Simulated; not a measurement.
# Phonons of Ge

Ge in the tetragonal space group I4₁/amd; a = 5.126 Å and c = 2.793 Å. The phonons were computed with PBEsol by density-functional perturbation theory on 4 × 4 × 4 wavevectors (a plane-wave cutoff of 420 eV and 16 × 16 × 16 k-points), at the computed lattice constants. The density of states is smoothed a little.

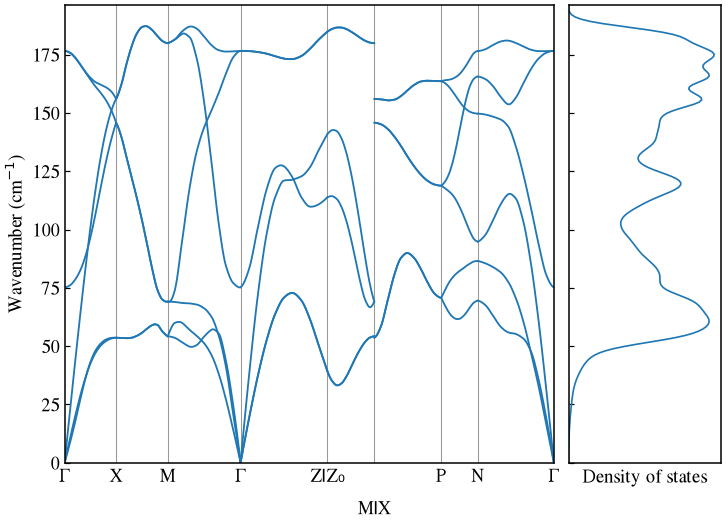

Six branches are drawn, three for each of the two atoms of the primitive cell. The top of the dispersion is 187 cm⁻¹, reached between M and X, about 40 % of the way from M. Half of the modes lie below 122 cm⁻¹. Along Γ–Z, for example, the two lowest branches coincide: they are the transverse acoustic pair, which reaches 39.3 cm⁻¹ at Z.

This is not the usual form of Ge, which has the space group Fd3̄m.

Cost of the run (DFPT phonons, PBEsol, Ge, 2 atoms, k-mesh 16×16×16, cutoff 420 eV, q-mesh 4×4×4): 7.3 min of wall time on 8 threads of Arm Neoverse V2, shared host.
